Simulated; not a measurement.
# Where the states of SnO₂ lie

SnO₂, hexagonal, space group P6₃/mmc (No. 194); a = 3.231 Å and c = 10.791 Å. Calculated with the LDA functional (a plane-wave cutoff of 420 eV and 12 × 12 × 4 k-points); the density of states was taken on 18 × 18 × 4 k-points. The curves are smoothed (Gaussian, σ = 0.1 eV). Zero is the top of the valence band.

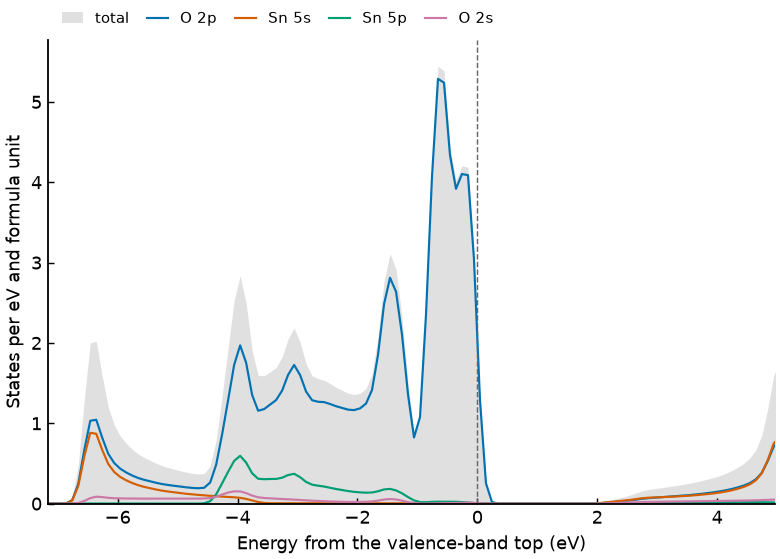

## Read from the plot

1. Where in the plot is the highest peak of filled states, and what makes it?
2. What are the highest filled states made of?
3. What are the lowest empty states made of?

## Answers

1. Near −0.7 eV; almost purely O 2p (97 %).
2. Almost purely O 2p (97 %), counted over the uppermost 1 eV.
3. A mix of Sn 5s (41 %), O 2p (39 %) and O 2s (12 %), counted over 1.5 eV from the edge.

LDA as a rule gives too small a gap. This is not the usual form of SnO₂, which has the space group P4₂/mnm.

Cost of the run (SCF, fields at the nuclei and DOS, LDA, SnO2, 6 atoms, k-mesh 12×12×4, cutoff 420 eV, dense mesh 18×18×4): 3.4 s of wall time on 8 threads of Intel Xeon Platinum 8581C at 2.10GHz (Emerald Rapids), shared host.
